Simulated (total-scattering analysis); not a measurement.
# G(r) of liquid dimethylformamide

900 atoms of liquid dimethylformamide at 420 K were simulated by classical molecular dynamics, MMFF94 bonds, angles, torsions, charges and radii (Halgren, J. Comput. Chem. 17, 490 (1996)) in harmonic and 12-6 forms. The density is 0.95 g/cm³, the mean pressure 0.4 GPa at fixed volume. All curves are averages over 8.4 ps.

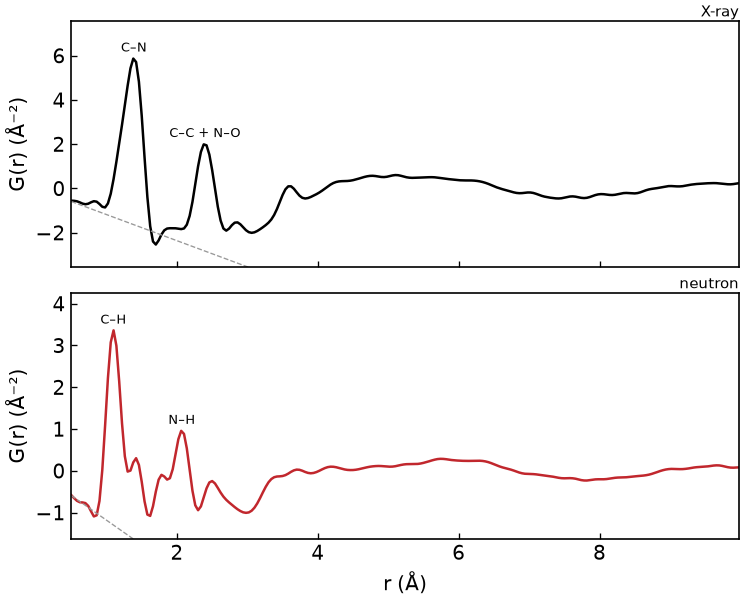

In the X-ray curve the peak at 1.39 Å comes mainly from C–N pairs and that at 2.40 Å from C–C and N–O pairs together. In the neutron curve the peak at 1.10 Å comes mainly from C–H pairs and that at 2.07 Å from N–H pairs. X-rays bring out C–O (18 % of their weight at Q = 0, 3 % for neutrons), neutrons H–H (33 % against 3 %). Hydrogen is taken as deuterium. At small r no two atoms meet, and G(r) follows −4πρ₀r (dashed) with ρ₀ = 0.0939 atoms per Å³. Measured curves are checked by that slope. The curves include the broadening of a measurement up to Q = 25 Å⁻¹ with a Lorch window.

Measured cost: 2.9 min on 1 thread of Arm Neoverse V1, shared host (LAMMPS, dynamics of 48300 steps in all, H7C3NO, 900 atoms).

[The MMFF94 radii named for the starting cell were scaled by 0.96; in molecules described by MMFF94, hydrogen bound to N, O or S took a small fixed 12-6 site in their place.]
